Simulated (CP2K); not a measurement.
**A series of single points on CoSi₂**

System: CoSi₂ (3 atoms in the cell).
Method: Kohn-Sham DFT of a periodic cell, PBEsol, GTH-PBE with UZH-TZVP basis, spin-polarised (CP2K 2026.2).

The 6 runs differ only in the geometry, by an even scaling of the cell at fixed fractional positions. The structure derives from an entry of the Crystallography Open Database.

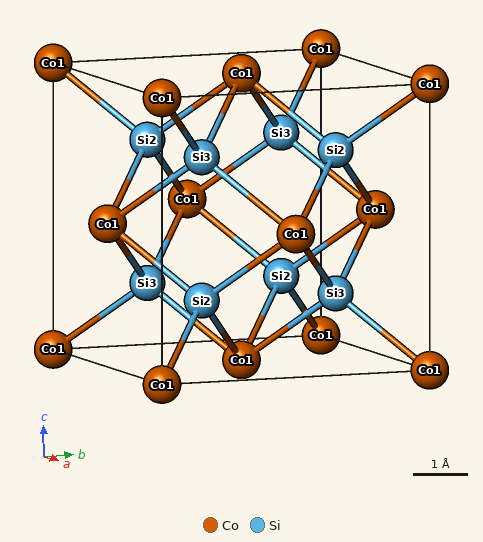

Figure 1. The structure of run 4 (ball-and-stick view of the cell 4 times as large as that of the calculation, set on its symmetry axes, seen slightly off an axis; atoms are numbered from 1 in the order of the input). An atom can appear more than once, as a periodic image.

### Input of run 4
```
&GLOBAL
  PROJECT cosi2_eos
  RUN_TYPE ENERGY_FORCE
  PRINT_LEVEL LOW
&END GLOBAL
&FORCE_EVAL
  METHOD QS
  STRESS_TENSOR ANALYTICAL
  &DFT
    BASIS_SET_FILE_NAME BASIS_MOLOPT_UZH
    POTENTIAL_FILE_NAME POTENTIAL_UZH
    UKS T
    MULTIPLICITY 4
    WFN_RESTART_FILE_NAME previous-RESTART.kp
    &MGRID
      CUTOFF 850
      REL_CUTOFF 60
      NGRIDS 4
    &END MGRID
    &QS
      METHOD GPW
      EPS_DEFAULT 1.0E-10
    &END QS
    &KPOINTS
      SCHEME MONKHORST-PACK 9 9 9
      GAMMA_CENTERED T
      SYMMETRY T
      SYMMETRY_BACKEND SPGLIB
    &END KPOINTS
    &SCF
      SCF_GUESS RESTART
      EPS_SCF 1.0E-6
      MAX_SCF 150
      ADDED_MOS 15 18
      CHOLESKY OFF
      EPS_EIGVAL 1.0E-7
      &DIAGONALIZATION ON
        ALGORITHM STANDARD
      &END DIAGONALIZATION
      &MIXING ON
        METHOD PULAY_MIXING
        ALPHA 0.4
        BETA 1.5
        NBUFFER 6
      &END MIXING
      &SMEAR ON
        METHOD FERMI_DIRAC
        ELECTRONIC_TEMPERATURE [K] 580.226
      &END SMEAR
    &END SCF
    &XC
      &XC_FUNCTIONAL
        &PBE
          PARAMETRIZATION PBESOL
        &END PBE
      &END XC_FUNCTIONAL
    &END XC
    &PRINT
      &KPOINTS ON
      &END KPOINTS
      &MULLIKEN ON
      &END MULLIKEN
      &MO ON
        ENERGIES T
        OCCUPATION_NUMBERS T
        &EACH
          QS_SCF 0
        &END EACH
        ADD_LAST NUMERIC
      &END MO
    &END PRINT
  &END DFT
  &SUBSYS
    &CELL
      A 3.8123458690 0.0000000000 0.0000000000
      B 1.9061729345 3.3015883706 0.0000000000
      C 1.9061729345 1.1005294569 3.1127673674
      PERIODIC XYZ
    &END CELL
    &COORD
      SCALED
      Co  0.0000000000 0.0000000000 0.0000000000
      Si  0.7500000000 0.7500000000 0.7500000000
      Si  0.2500000000 0.2500000000 0.2500000000
    &END COORD
    &KIND Co
      BASIS_SET TZVP-MOLOPT-PBE-GTH-q17
      POTENTIAL GTH-PBE-q17
      MAGNETIZATION 2.0
    &END KIND
    &KIND Si
      BASIS_SET TZVP-MOLOPT-PBE-GTH-q4
      POTENTIAL GTH-PBE-q4
    &END KIND
    &PRINT
      &ATOMIC_COORDINATES ON
      &END ATOMIC_COORDINATES
      &CELL ON
      &END CELL
      &SYMMETRY ON
      &END SYMMETRY
    &END PRINT
  &END SUBSYS
  &PRINT
    &FORCES ON
    &END FORCES
    &STRESS_TENSOR ON
    &END STRESS_TENSOR
  &END PRINT
&END FORCE_EVAL
```

Command:
```bash
OMP_NUM_THREADS=1 cp2k.psmp -i cosi2_eos.inp -o cosi2_eos.out
```

Run 3 differs from it as follows:
```diff
-      A 3.8123458690 0.0000000000 0.0000000000
-      B 1.9061729345 3.3015883706 0.0000000000
-      C 1.9061729345 1.1005294569 3.1127673674
+      A 3.7618452755 0.0000000000 0.0000000000
+      B 1.8809226377 3.2578535737 0.0000000000
+      C 1.8809226377 1.0859511913 3.0715338054
```

### Results, with one run withheld

| run | volume per atom (Å³) | free energy per atom, from the lowest run given (meV) | pressure (GPa) |
| --- | --- | --- | --- |
| 1 | 12.036 | 11.40 | 9.52 |
| 2 | 12.292 | 0.00 | 4.83 |
| 3 | 12.548 | ? | ? |
| 4 | 13.060 | 5.51 | −6.49 |
| 5 | 13.316 | 18.33 | −9.49 |
| 6 | 13.572 | 35.69 | −12.17 |

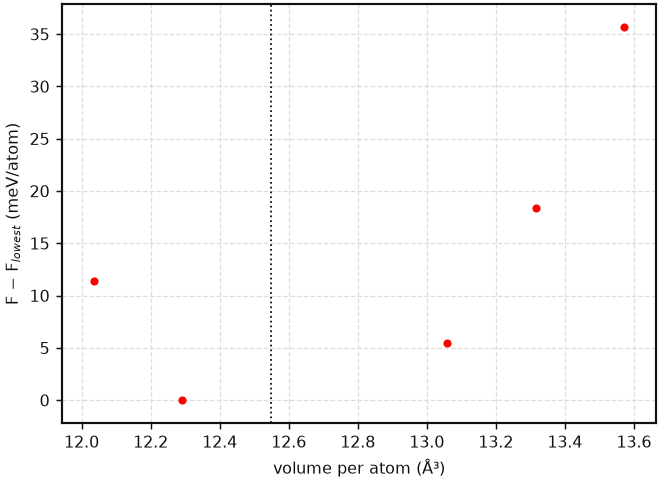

Figure 2. Free energy per atom of the runs given; the dotted line marks run 3.

What should run 3 give?

A cubic polynomial in V^(−2/3) (the Birch–Murnaghan form), fitted to the 5 runs given, misses them by under 0.01 meV per atom. With x = V^(−2/3) − 0.18245 Å⁻², it reads F = −1.6555 − 2314.7 x + 4.9178e+05 x² + 6.9092e+05 x³ (meV per atom). At run 3 it gives −4.29 meV per atom, and the run itself gives −4.29. The slope of the fit gives a pressure −dF/dV of 0.62 GPa there, and the run prints 0.62 GPa. The fit has its minimum at 12.589 Å³ per atom, where V d²F/dV² gives 192 GPa: the bulk modulus at this level, since symmetry fixes the shape and the positions.

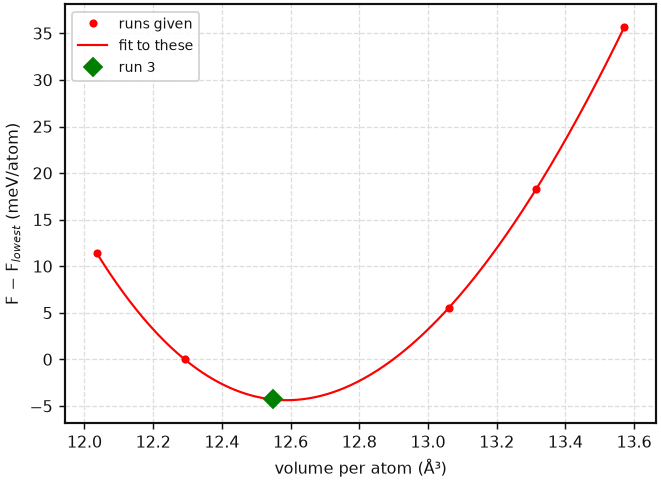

Figure 3. The fit and the withheld run.

### Some lines of the output (run 3)
```
[...]
 CELL| Volume [angstrom^3]:                                            37.643309
 CELL_REF| Volume [angstrom^3]:                                        37.643309
                        Smear method:                                FERMI_DIRAC
  Step     Update method      Time    Convergence         Total energy    Change
  Fermi energy:                                                 0.39577565062830
  Total energy:                                              -153.09995532832605
  Total energy (extrapolated to T->0):                       -153.09976388017577
 MO| E(Fermi):            0.395776 a.u.         10.769603 eV
 MO| Band gap:            0.000000 a.u.          0.000000 eV
 MO| Band gap:            0.012662 a.u.          0.344559 eV
 MO| Band gap:            0.027294 a.u.          0.742712 eV
```

Cost: 6 timed runs behind this (PBEsol single point; inputs of 3 atoms) needed 2 to 2.5 min of wall time each (median 2.1 min), on one thread of Arm Neoverse V2. The hosts were shared with other jobs, which can slow a run.
